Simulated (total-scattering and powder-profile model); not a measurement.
# Distances between atoms in FeSi₂: the function G(r)

Linzhiite (FeSi₂) in the tetragonal space group P4/mmm, a = 2.684 Å and c = 5.128 Å. The reduced pair distribution function G(r) below was computed from this structure for X-rays, with data up to Q = 20 Å⁻¹.

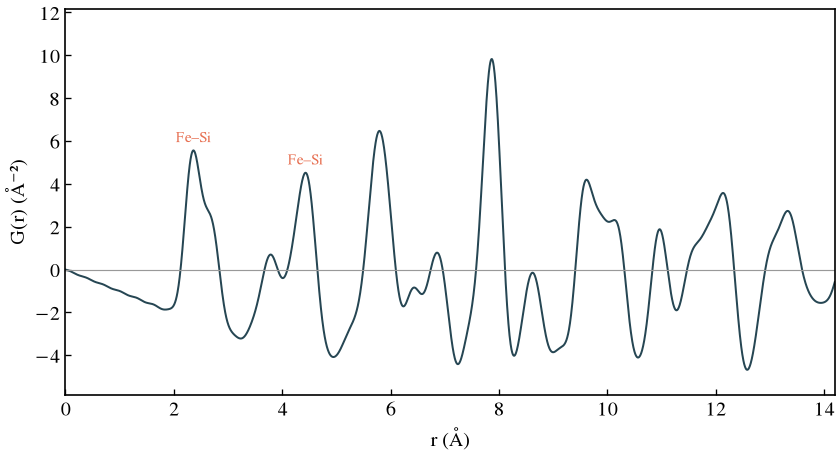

The first peak, at 2.36 Å, comes from Fe–Si pairs: in the structure Fe has eight Si neighbours at 2.35 Å. Si–Si pairs at 2.36 Å lie under the same peak or beside it. Next come Fe–Fe pairs at 2.68 Å and Si–Si pairs at 2.68 to 2.77 Å. With X-rays a pair counts by the product of its electrons: Fe–Fe weighs 3.4 times as much as Si–Si. Below the first distance there are no pairs, so G(r) falls along −4πρ₀r, here with ρ₀ = 0.081 atoms/Å³.

| pair | distance (Å) | neighbours per first atom |
| --- | --- | --- |
| Fe–Si | 2.35 | 8 |
| Si–Si | 2.36 | 1 |
| Fe–Fe | 2.68 | 4 |
| Si–Si | 2.68 to 2.77 | 5 |
| Si–Si | 3.57 | 4 |
| Fe–Fe | 3.80 | 4 |
| Si–Si | 3.80 to 3.86 | 8 |
